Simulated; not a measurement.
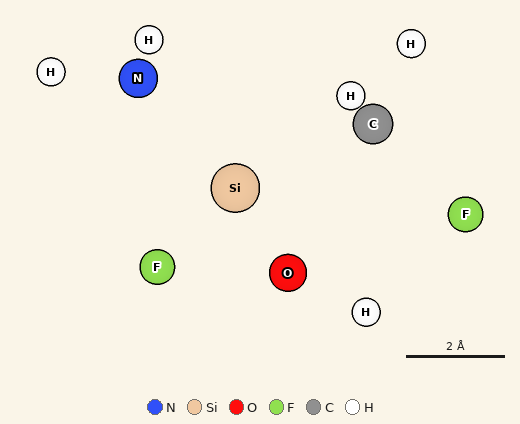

Figure 1. The input geometry (ball-and-stick view, seen at a tilt). Sticks are drawn by distance; a stretched bond gets none, so the picture shows separate pieces.

Run report: CH5F2NOSi, single-point calculation

System: CH5F2NOSi.
Method: RKS B3LYP5/cc-pVDZ.

Some settings of this run were made unusual or wrong on purpose. The geometry comes from this level: PBE0-D4/def2-TZVP.

The input
```yaml
crystal:
  periodic: [false, false, false]
  atoms:
    - {symbol: N, position_ang: [-1.867578, -2.783955, -0.393392]}
    - {symbol: Si, position_ang: [-0.318458, -0.311702, 0.902346]}
    - {symbol: O, position_ang: [-2.285874, 1.937967, 1.640307]}
    - {symbol: F, position_ang: [1.115297, -1.402190, 3.320153]}
    - {symbol: C, position_ang: [2.147263, 1.108523, -1.227583]}
    - {symbol: F, position_ang: [2.727795, 3.552406, -0.387759]}
    - {symbol: H, position_ang: [-3.435953, -2.560664, -1.441999]}
    - {symbol: H, position_ang: [-1.732660, -4.525345, 0.354717]}
    - {symbol: H, position_ang: [-1.581686, 3.609557, 1.707233]}
    - {symbol: H, position_ang: [1.456919, 1.257663, -3.172860]}
    - {symbol: H, position_ang: [3.898710, 0.009837, -1.262424]}
basis:
  gaussian: {orbitals: cc-pVDZ, fitting: {mean_field: cc-pVTZ-jkfit}, final_grid: {core_spheres: 8, valence_spheres: 7, degree: 23}}
hamiltonian: {xc: {name: B3LYP5}}
accuracy: high
scf: {lower_state_search: light}
output: {forces: true}
```

Run on 4 threads of Intel Xeon, 15 GiB of memory available, shared host.

Run as:
```bash
dft run in.yaml --threads 4 --pin off --events-out ev --progress --plain --max-ram 10444MiB
```

Log
```
Functional definition: B3LYP5
  name "B3LYP5"
  cite "Stephens, Devlin, Chabalowski & Frisch, J. Phys. Chem. 98, 11623 (1994) doi:10.1021/j100096a001"
  cite "Becke, Phys. Rev. A 38, 3098 (1988) doi:10.1103/PhysRevA.38.3098"
  cite "Lee, Yang & Parr, Phys. Rev. B 37, 785 (1988) doi:10.1103/PhysRevB.37.785"
  cite "Vosko, Wilk & Nusair, Can. J. Phys. 58, 1200 (1980) doi:10.1139/p80-159"
  parameter a0 = 0.2
  parameter ax = 0.72
  parameter ac = 0.81
  exchange = (1 - a0 - ax)*slater_x + ax*b88_x + a0*exact_x
  correlation = (1 - ac)*vwn5_c + ac*lyp_c
666 factors; integrals over basis functions are off by at most 1.6e-1 eV
mean field evaluation 1: about -17875.0905 eV, gradient 1.2e2 eV
mean field evaluation 2: about -16943.1712 eV, gradient 4.0e2 eV
mean field evaluation 4: about -17124.8800 eV, gradient 3.0e2 eV
mean field evaluation 8: about -17925.1205 eV, gradient 6.1e0 eV
mean field evaluation 16: about -17925.3076 eV, gradient 3.1e-1 eV
mean field evaluation 32: about -17914.6022 eV, gradient 6.1e1 eV
mean field evaluation 64: about -17917.8051 eV, gradient 5.5e1 eV
mean field evaluation 96: about -17924.9562 eV, gradient 1.7e0 eV
mean field -17925.31608591 eV, -658.7432159415 hartree, gradient 9.8e-8 eV, S^2 0.000000; 10 other end points of the search recorded, 0 dependent functions left out
the calculation of the forces begins
reference -17925.31615970 eV, -658.7432186534 hartree; 29, 29 occupied and 84, 84 virtual orbitals, 666 factors
Total energy: -17925.31615970 eV, -658.7432186534 hartree
Atom 0 at    -1.867578    -2.783955    -0.393392 Å, force    -1.609476    -2.025737    -0.652635 eV/Å
Atom 1 at    -0.318458    -0.311702     0.902346 Å, force    -0.146994     0.219414     1.731299 eV/Å
Atom 2 at    -2.285874     1.937967     1.640307 Å, force     2.553085     2.562088    -0.245348 eV/Å
Atom 3 at     1.115297    -1.402190     3.320153 Å, force    -1.104282     0.817653    -1.859442 eV/Å
Atom 4 at     2.147263     1.108523    -1.227583 Å, force     1.427542    -0.004331    -1.789385 eV/Å
Atom 5 at     2.727795     3.552406    -0.387759 Å, force    -0.458952    -1.855909    -0.644227 eV/Å
Atom 6 at    -3.435953    -2.560664    -1.441999 Å, force     2.864728    -0.676428     2.330998 eV/Å
Atom 7 at    -1.732660    -4.525345     0.354717 Å, force    -0.670052     3.427255    -1.420369 eV/Å
Atom 8 at    -1.581686     3.609557     1.707233 Å, force    -1.461237    -3.994427    -0.192429 eV/Å
Atom 9 at     1.456919     1.257663    -3.172860 Å, force     1.086750    -0.152360     2.756672 eV/Å
Atom 10 at     3.898710     0.009837    -1.262424 Å, force    -2.481111     1.682782    -0.015134 eV/Å
Dipole moment:    -0.929576    -1.063556    -1.045544 e Å
```

What the run reported

```json
{"quantity": "outcome", "value": "converged"}
{"quantity": "total energy", "value": "−17925.3162 eV"}
{"quantity": "SCF solution under orbital rotations", "value": "stable"}
{"quantity": "largest force (length of the vector)", "value": "4.258 eV/Å"}
{"quantity": "dipole moment", "value": "8.44 D"}
{"quantity": "wall time", "value": "6.5 s (CPU time 23 s)"}
{"quantity": "peak memory", "value": "0.21 GiB"}
```

Diagnosis

This input holds a deliberate fault: the coordinates are scaled as if typed in the wrong unit. The run converged all the same; its numbers are those of the faulty input and shouldn't be used.
